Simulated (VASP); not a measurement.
# Te: infrared lines

Te (space group P3₁21, No. 152), a = 4.314 Å and c = 5.960 Å. The modes were computed with PBEsol in VASP (8 × 8 × 6 k-points), at the computed lattice constants. Each line is drawn with a width of 4 cm⁻¹, chosen for the plot; the lines are those of transverse modes, and the longitudinal ones of polar modes lie higher.

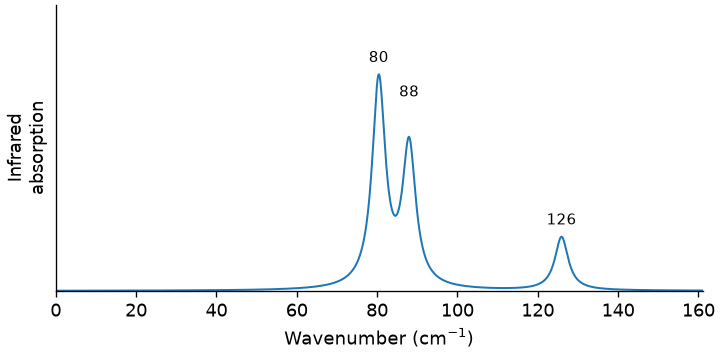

**At which wavenumber is the strongest infrared line?** 80.4 cm⁻¹.

**How many lines does the infrared spectrum show, counting those above 3 % of the strongest?** Three, although there are 6 optical modes at the zone centre.

```
frequency (cm⁻¹)  modes  infrared (strongest = 100)
            80.4      2                         100
            88.0      1                          68
            97.1      1                           0
           125.9      2                          26
```

Its chains are held together partly by dispersion forces, which PBEsol leaves out, so the cell and its soft modes are uncertain.

Cost of the run (VASP, DFPT phonons and dielectric response, PBEsol, Te, 3 atoms, k-mesh 8×8×6, cutoff 450 eV): 7 min of wall time on 4 MPI ranks of AMD EPYC 7R43 (Zen 3), shared host.
